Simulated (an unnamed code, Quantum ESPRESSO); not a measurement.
# KBr (Pm-3m): phonons by linear response, part 2 of 4

Aim: the phonon dispersion of KBr (Pm-3m), checked by a second program.

Quantum ESPRESSO 7.5; DFT LDA, scalar-relativistic, plane waves, JTH PAW pseudopotentials.

So far. Step 2 (A probe with smearing): A gap of 3.5 eV opens on this mesh, so the crystal is taken as an insulator; the start stands at -2.6 GPa. Step 4 (Ground state): The cell stands at 0.01 GPa, close enough for phonons. The relaxed cell has a = 3.833 Å (conventional setting).

### 5. Phonons on a q mesh

Linear response treats each wavevector in the unit cell, with no supercell; the 2×2×2 mesh fixes the range of the force constants to be had.

Contents of ph.in:

```
phonons
&INPUTPH
  prefix = 'x'
  outdir = './tmp'
  fildyn = 'x.dyn'
  tr2_ph = 1.0d-18
  epsil  = .true.
  ldisp  = .true.
  nq1    = 2
  nq2    = 2
  nq3    = 2
/
```

On the command line:

```bash
> OMP_NUM_THREADS=1 mpirun -n 2 ph.x -nk 2 -in ph.in > ph.out
```

Numbers of over 12 decimals in the logs are rounded to 6 here.

Log:

```text
[banners, grids, parts of the stress and lines that vanish by symmetry left out]
[banner, memory and clock lines left out]
Program PHONON v.7.5

     ./tmp/x.save/

     file K.upf: wavefunction(s)  3S 4S 3P 4P 0D renormalized
     file Br.upf: wavefunction(s)  4S 0S 4P 0P renormalized

     IMPORTANT: XC functional enforced from input :
     Exchange-correlation= PW
                           (   1   4   0   0   0   0   0)
     Any further DFT definition will be discarded
     Please, verify this is what you really want

     G-vector sticks info

     Check: negative core charge=   -0.000017

     negative rho (up, down):  4.301E-05 0.000E+00
     Reading collected, re-writing distributed wavefunctions in ./tmp/

     Dynamical matrices for ( 2, 2, 2)  uniform grid of q-points
     (   4 q-points):
       N         xq(1)         xq(2)         xq(3)
       1   0.000000000   0.000000000   0.000000000
       2   0.000000000   0.000000000  -0.500000000
[...]
Number and degeneracy of irreps per q-point
       N         xq(1)         xq(2)         xq(3)   N irreps
       1   0.000000000   0.000000000   0.000000000       2
        3   3
       2   0.000000000   0.000000000  -0.500000000       4
[...]
3   0.000000000  -0.500000000  -0.500000000       4
[...]
4  -0.500000000  -0.500000000  -0.500000000       2
        3   3

     Calculation of q =    0.0000000   0.0000000   0.0000000

     phonons

     bravais-lattice index     =            0
     lattice parameter (alat)  =       7.2427  a.u.
     unit-cell volume          =     379.9353 (a.u.)^3
     number of atoms/cell      =            2
     number of atomic types    =            2
     kinetic-energy cut-off    =      40.0000  Ry
     charge density cut-off    =     200.0000  Ry
     convergence threshold     =      1.0E-18
     beta                      =       0.7000
     number of iterations used =            4
     Exchange-correlation= PW
                           (   1   4   0   0   0   0   0)

     celldm(1)=    7.24275  celldm(2)=    0.00000  celldm(3)=    0.00000
     celldm(4)=    0.00000  celldm(5)=    0.00000  celldm(6)=    0.00000

     crystal axes: (cart. coord. in units of alat)
               a(1) = (  1.0000  0.0000  0.0000 )
               a(2) = (  0.0000  1.0000  0.0000 )
               a(3) = (  0.0000  0.0000  1.0000 )

     reciprocal axes: (cart. coord. in units 2 pi/alat)
               b(1) = (  1.0000  0.0000  0.0000 )
               b(2) = (  0.0000  1.0000  0.0000 )
               b(3) = (  0.0000  0.0000  1.0000 )

     Atoms inside the unit cell:

     Cartesian axes

     site n.  atom      mass           positions (alat units)
        1  K      39.0983   tau(    1) = (    0.00000    0.00000    0.00000  )
        2  Br     79.9040   tau(    2) = (    0.50000    0.50000    0.50000  )

     Computing dynamical matrix for
                    q = (   0.0000000   0.0000000   0.0000000 )

     49 Sym.Ops. (with q -> -q+G )

     G cutoff =  265.7521  (  18037 G-vectors)     FFT grid: ( 36, 36, 36)
     G cutoff =  212.6017  (  13037 G-vectors)  smooth grid: ( 30, 30, 30)
     number of k points=    20

     PseudoPot. # 1 for K  read from file:
     ./pseudo/K.upf
     Pseudo is Projector augmented-wave + core cor, Zval =  9.0
     Shape of augmentation charge: SINC**2

     PseudoPot. # 2 for Br read from file:
     ./pseudo/Br.upf
     Pseudo is Projector augmented-wave + core cor, Zval =  7.0
     Shape of augmentation charge: BESSEL

     Mode symmetry, O_h (m-3m)  point group:

     Electric field:
     Dielectric constant
     Born effective charges in two ways

     Atomic displacements:
     There are    2 irreducible representations

     Representation     1      3 modes -  To be done

     Representation     2      3 modes -  To be done

     Alpha used in Ewald sum =   2.0000

     negative rho (up, down):  4.301E-05 0.000E+00

     Electric Fields Calculation

      thresh= 1.000E-02 alpha_mix =  0.700 |ddv_scf|^2 =  2.477E-07

      [... iterations left out ...]
      thresh= 5.036E-10 alpha_mix =  0.700 |ddv_scf|^2 =  3.015E-19

     End of electric fields calculation

          Dielectric constant in cartesian axis

          (       3.147080301       0.000000000       0.000000000 )
          (       0.000000000       3.147080301       0.000000000 )
          (       0.000000000       0.000000000       3.147080301 )

          Effective charges (d Force / dE) in cartesian axis without acoustic sum rule applied (asr)

           atom    1  K     Mean Z*:        1.19606
      Ex  (        1.19606        0.00000        0.00000 )
      Ey  (        0.00000        1.19606        0.00000 )
      Ez  (        0.00000        0.00000        1.19606 )
           atom    2  Br    Mean Z*:       -1.20316
      Ex  (       -1.20316        0.00000        0.00000 )
      Ey  (        0.00000       -1.20316        0.00000 )
      Ez  (        0.00000        0.00000       -1.20316 )

          Effective charges Sum: Mean:       -0.00710
             -0.00710        0.00000        0.00000
              0.00000       -0.00710        0.00000
              0.00000        0.00000       -0.00710

          Effective charges (d Force / dE) in cartesian axis with asr applied:
           atom    1  K     Mean Z*:        1.19961
      E*x (        1.19961        0.00000        0.00000 )
      E*y (        0.00000        1.19961        0.00000 )
      E*z (        0.00000        0.00000        1.19961 )
           atom    2  Br    Mean Z*:       -1.19961
      E*x (       -1.19961        0.00000        0.00000 )
      E*y (        0.00000       -1.19961        0.00000 )
      E*z (        0.00000        0.00000       -1.19961 )

     Representation #   1 modes #   1   2   3

     Self-consistent Calculation

[...]
[... iterations left out ...]
[...]
End of self-consistent calculation

     Convergence has been achieved

     Representation #   2 modes #   4   5   6

     Self-consistent Calculation

[...]
End of self-consistent calculation

     Convergence has been achieved

     Number of q in the star =    1
     List of q in the star:
[...]
Dielectric constant in cartesian axis

          (       3.147080301       0.000000000       0.000000000 )
          (       0.000000000       3.147080301       0.000000000 )
          (       0.000000000       0.000000000       3.147080301 )

          Effective charges (d Force / dE) in cartesian axis without acoustic sum rule applied (asr)

           atom    1  K     Mean Z*:        1.19606
      Ex  (        1.19606        0.00000        0.00000 )
      Ey  (        0.00000        1.19606        0.00000 )
      Ez  (        0.00000        0.00000        1.19606 )
           atom    2  Br    Mean Z*:       -1.20316
      Ex  (       -1.20316        0.00000        0.00000 )
      Ey  (        0.00000       -1.20316        0.00000 )
      Ez  (        0.00000        0.00000       -1.20316 )

          Effective charges Sum: Mean:       -0.00710
             -0.00710        0.00000        0.00000
              0.00000       -0.00710        0.00000
              0.00000        0.00000       -0.00710

          Effective charges (d Force / dE) in cartesian axis with asr applied:
           atom    1  K     Mean Z*:        1.19961
      E*x (        1.19961        0.00000        0.00000 )
      E*y (        0.00000        1.19961        0.00000 )
      E*z (        0.00000        0.00000        1.19961 )
           atom    2  Br    Mean Z*:       -1.19961
      E*x (       -1.19961        0.00000        0.00000 )
      E*y (        0.00000       -1.19961        0.00000 )
      E*z (        0.00000        0.00000       -1.19961 )

          Effective charges (d P / du) in cartesian axis

           atom      1K
      Px  (        1.19606        0.00000        0.00000 )
      Py  (        0.00000        1.19606        0.00000 )
      Pz  (        0.00000        0.00000        1.19606 )
           atom      2Br
      Px  (       -1.20316        0.00000        0.00000 )
      Py  (        0.00000       -1.20316        0.00000 )
      Pz  (        0.00000        0.00000       -1.20316 )

     Diagonalizing the dynamical matrix

     q = (    0.000000000   0.000000000   0.000000000 )

 **************************************************************************
     freq (    1) =       0.053830 [THz] =       1.795566 [cm-1]
     freq (    2) =       0.053830 [THz] =       1.795566 [cm-1]
     freq (    3) =       0.053830 [THz] =       1.795566 [cm-1]
     freq (    4) =       3.185944 [THz] =     106.271643 [cm-1]
     freq (    5) =       3.185944 [THz] =     106.271643 [cm-1]
     freq (    6) =       3.185944 [THz] =     106.271643 [cm-1]
 **************************************************************************

     Mode symmetry, O_h (m-3m)  point group:

     freq (   1-   3) =          1.8  [cm-1]   --> T_1u G_15  G_4- I
     freq (   4-   6) =        106.3  [cm-1]   --> T_1u G_15  G_4- I

     Calculation of q =    0.0000000   0.0000000  -0.5000000
     [... set-up and bands at k+q left out ...]

     Mode symmetry, D_4h(4/mmm) point group:

     Atomic displacements:
     There are    4 irreducible representations

[...]
Message from routine init_vloc:
     Interpolation table for Vloc re-allocated

     Alpha used in Ewald sum =   2.0000

     negative rho (up, down):  4.301E-05 0.000E+00

     Representation #   1 mode #   1

[...]
Convergence has been achieved

     Representation #   2 modes #   2   3

[...]
Convergence has been achieved

     Representation #   3 mode #   4

[...]
Convergence has been achieved

     Representation #   4 modes #   5   6

[...]
Convergence has been achieved

     Number of q in the star =    3
     List of q in the star:
[...]
Diagonalizing the dynamical matrix

     q = (    0.000000000   0.000000000  -0.500000000 )

[...]
freq (    1) =       1.732547 [THz] =      57.791544 [cm-1]
     freq (    2) =       1.732547 [THz] =      57.791544 [cm-1]
     freq (    3) =       2.443861 [THz] =      81.518439 [cm-1]
     freq (    4) =       2.443861 [THz] =      81.518439 [cm-1]
     freq (    5) =       3.314493 [THz] =     110.559580 [cm-1]
     freq (    6) =       4.706907 [THz] =     157.005515 [cm-1]
[...]
Mode symmetry, D_4h(4/mmm) point group:

     freq (   1-   2) =         57.8  [cm-1]   --> E_g  X_5  M_5
     freq (   3-   4) =         81.5  [cm-1]   --> E_u  X_5' M_5'
     freq (   5-   5) =        110.6  [cm-1]   --> A_1g X_1  M_1
     freq (   6-   6) =        157.0  [cm-1]   --> A_2u X_4' M_4'

     Calculation of q =    0.0000000  -0.5000000  -0.5000000
     [... set-up and bands at k+q left out ...]

     Mode symmetry, D_4h(4/mmm) point group:

     Atomic displacements:
     There are    4 irreducible representations

[...]
Alpha used in Ewald sum =   2.0000

     negative rho (up, down):  4.301E-05 0.000E+00

     Representation #   1 mode #   1

[...]
Convergence has been achieved

     Representation #   2 mode #   2

[...]
Convergence has been achieved

     Representation #   3 modes #   3   4

[...]
Convergence has been achieved

     Representation #   4 modes #   5   6

[...]
Convergence has been achieved

     Number of q in the star =    3
     List of q in the star:
[...]
3  -0.500000000   0.000000000  -0.500000000

     Diagonalizing the dynamical matrix

     q = (    0.000000000  -0.500000000  -0.500000000 )

[...]
freq (    1) =       1.479325 [THz] =      49.344957 [cm-1]
     freq (    2) =       2.286091 [THz] =      76.255777 [cm-1]
     freq (    3) =       2.564361 [THz] =      85.537887 [cm-1]
     freq (    4) =       2.564361 [THz] =      85.537887 [cm-1]
     freq (    5) =       3.906277 [THz] =     130.299385 [cm-1]
     freq (    6) =       3.906277 [THz] =     130.299385 [cm-1]
[...]
Mode symmetry, D_4h(4/mmm) point group:

     freq (   1-   1) =         49.3  [cm-1]   --> B_1u X_2' M_2'
     freq (   2-   2) =         76.3  [cm-1]   --> A_2u X_4' M_4'
     freq (   3-   4) =         85.5  [cm-1]   --> E_u  X_5' M_5'
     freq (   5-   6) =        130.3  [cm-1]   --> E_u  X_5' M_5'

     Calculation of q =   -0.5000000  -0.5000000  -0.5000000
     [... set-up and bands at k+q left out ...]

     Mode symmetry, O_h (m-3m)  point group:

     Atomic displacements:
     There are    2 irreducible representations

     Representation     1      3 modes -  To be done

     Representation     2      3 modes -  To be done

     Alpha used in Ewald sum =   2.0000

     negative rho (up, down):  4.301E-05 0.000E+00

     Representation #   1 modes #   1   2   3

     Self-consistent Calculation

[...]
[... iterations left out ...]
[...]
End of self-consistent calculation

     Convergence has been achieved

     Representation #   2 modes #   4   5   6

     Self-consistent Calculation

      thresh= 1.000E-02 alpha_mix =  0.700 |ddv_scf|^2 =  2.082E-06

      [... iterations left out ...]
      thresh= 2.600E-10 alpha_mix =  0.700 |ddv_scf|^2 =  7.672E-21

     End of self-consistent calculation

     Convergence has been achieved

     Number of q in the star =    1
     List of q in the star:
          1  -0.500000000  -0.500000000  -0.500000000

     Diagonalizing the dynamical matrix

     q = (   -0.500000000  -0.500000000  -0.500000000 )

 **************************************************************************
     freq (    1) =       2.892519 [THz] =      96.484037 [cm-1]
     freq (    2) =       2.892519 [THz] =      96.484037 [cm-1]
     freq (    3) =       2.892519 [THz] =      96.484037 [cm-1]
     freq (    4) =       3.528249 [THz] =     117.689712 [cm-1]
     freq (    5) =       3.528249 [THz] =     117.689712 [cm-1]
     freq (    6) =       3.528249 [THz] =     117.689712 [cm-1]
 **************************************************************************

     Mode symmetry, O_h (m-3m)  point group:

     freq (   1-   3) =         96.5  [cm-1]   --> T_2g G_25' G_5+
     freq (   4-   6) =        117.7  [cm-1]   --> T_1u G_15  G_4-
```

Numbers from this step:

```
miss of the charge sum rule                                        : 0.007100 e
largest acoustic frequency at the zone centre before the sum rule  : 1.8 cm⁻¹
highest optical zone-centre mode (no LO-TO term)                   : 106.3 cm⁻¹
lowest optical zone-centre mode                                    : 106.3 cm⁻¹
mean high-frequency dielectric constant                            : 3.147
largest Born charge in size (third of the trace)                   : 1.203 e
lowest mode on the q mesh (acoustic ones at the zone centre apart) : 49.34 cm⁻¹
```

Frequencies (cm⁻¹) at each irreducible wavevector; negative means imaginary. Frequencies by wavevector:

```csv
q (fractions),star,mode 1,mode 2,mode 3,mode 4,mode 5,mode 6
0 0 0,1,1.8,1.8,1.8,106.3,106.3,106.3
0 0 -0.5,3,57.79,57.79,81.52,81.52,110.6,157
0 -0.5 -0.5,3,49.34,76.26,85.54,85.54,130.3,130.3
-0.5 -0.5 -0.5,1,96.48,96.48,96.48,117.7,117.7,117.7
```

Optical modes; normalised displacements of the dynamical-matrix file. The modes at Γ (shares of kinetic energy by element, %):

```csv
mode,frequency (cm⁻¹),symmetry,K %,Br %
1,106.3,T1u,67,33
2,106.3,T1u,67,33
3,106.3,T1u,67,33
```

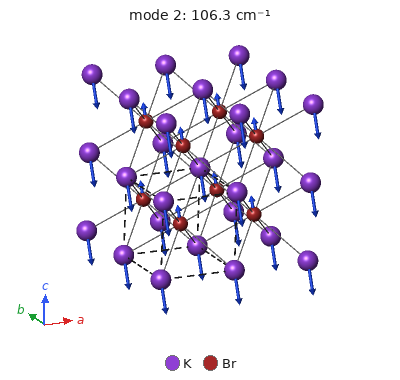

Displacement patterns of mode 2 at Γ; arrows are exaggerated. 2×2×2 cells are drawn. Some periodic images of atoms are drawn too.

Born charge (rows field, columns displacement), before the sum rule (e), principal values of the symmetric part by kind of site:

```csv
atom,atoms with these values,low,middle,high,mean
K1,1,1.20,1.20,1.20,1.20
Br2,1,-1.20,-1.20,-1.20,-1.20
```

In full for K1:

```
1.20 0.00 0.00
0.00 1.20 0.00
0.00 0.00 1.20
```

High-frequency dielectric tensor:

```
3.15 0.00 0.00
0.00 3.15 0.00
0.00 0.00 3.15
```

The acoustic modes at Γ come out as far as 1.8 cm⁻¹ from zero, where they should vanish, a small numerical error; the Born charges miss their sum rule by 0.0071 e, which is good.

### 6. Force constants in real space

The dynamical matrices of the mesh are Fourier-transformed to force constants in real space, after the long-range dipole part is taken out.

Contents of q2r.in:

```
&INPUT
  fildyn = 'x.dyn'
  zasr   = 'crystal'
  flfrc  = 'x.fc'
/
```

On the command line:

```bash
> q2r.x < q2r.in > q2r.out
```

Log:

```text
[banners, grids, parts of the stress and lines that vanish by symmetry left out]
[banner, memory and clock lines left out]
Program Q2R v.7.5

  reading grid info from file x.dyn0

  reading force constants from file x.dyn1
 macroscopic fields = T
   3.14708   0.00000   0.00000
   0.00000   3.14708   0.00000
[...]
na=            1
[...]
na=            2
[...]
0.00000  -1.20316   0.00000
   0.00000   0.00000  -1.20316
  Norm of the difference between old and new effective charges:    0.00869282
  alpha Ewald:    1.328760
  nqs=            1
 q=   0.00000000  0.00000000  0.00000000
  reading force constants from file x.dyn2
  alpha Ewald:    1.328760
  nqs=            3
 q=   0.00000000  0.00000000 -0.50000000
[...]
reading force constants from file x.dyn3
  alpha Ewald:    1.328760
  nqs=            3
[...]
q=  -0.50000000  0.00000000 -0.50000000
  reading force constants from file x.dyn4
  alpha Ewald:    1.328760
  nqs=            1
 q=  -0.50000000 -0.50000000 -0.50000000

      q-space grid ok, #points =    8

      fft-check success (sum of imaginary terms < 10^-12)
```

### 7. Interpolated phonon bands

From the force constants any wavevector is cheap; points of the mesh come back as solved, but for the sum rule and, in polar crystals, the LO-TO term at Γ; the rest is interpolation.

Contents of matdyn.in:

```
&INPUT
  asr              = 'crystal'
  flfrc            = 'x.fc'
  flfrq            = 'x.freq'
  flvec            = 'x.modes'
  q_in_band_form   = .true.
  q_in_cryst_coord = .true.
/
8
  0.0000000   0.0000000   0.0000000  12  ! GAMMA
  0.0000000   0.5000000   0.0000000  12  ! X
  0.5000000   0.5000000   0.0000000  12  ! M
  0.0000000   0.0000000   0.0000000  12  ! GAMMA
  0.5000000   0.5000000   0.5000000  12  ! R
  0.0000000   0.5000000   0.0000000   1  ! X
  0.5000000   0.5000000   0.5000000  12  ! R
  0.5000000   0.5000000   0.0000000   1  ! M
```

On the command line:

```bash
> matdyn.x -in matdyn.in > matdyn.out
```

Log:

```text
[banner, memory and clock lines left out]
Program MATDYN v.7.5

 mass for atomic type   1 not given; uses mass from file x.fc
 mass for atomic type   2 not given; uses mass from file x.fc
 Norm of the difference between old and new effective charges:    1.958e-17

 Norm of the difference between old and new force-constants:   1.15158e-05
```

Numbers from this step:

```yaml
lowest_frequency_on_the_path: 0 cm⁻¹
```

Matdyn.x, sum rule crystal. The phonon branches at the labelled points (cm⁻¹):

```csv
point,branch 1,branch 2,branch 3,branch 4,branch 5,branch 6
Γ,0,0,0,106,106,163
X,58,58,82,82,111,157
M,49,76,86,86,130,130
Γ,0,0,0,106,106,163
R,96,96,96,118,118,118
X,58,58,82,82,111,157
jump to R,96,96,96,118,118,118
M,49,76,86,86,130,130
```

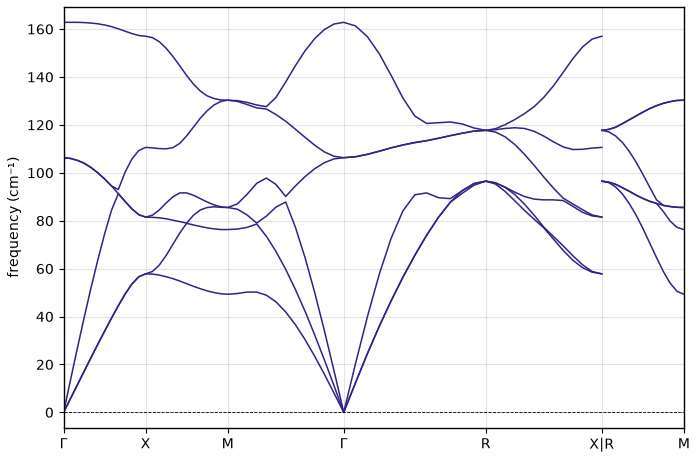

Phonon branches along the path.

All branches are real along the path.

(Continued in part 3 of 4.)

[Host names and launcher messages were left out of these logs when they were recorded.]

[Logs are printed without paths, hosts, clocks, repeated set-up lines and the standing remarks that a program may print on its own settings, such as how far it seeks lower states.]

[Hosts, paths, dates, database ids (printed as entryN), source tags and the programs' standing remarks are cut or masked in the printed files.]
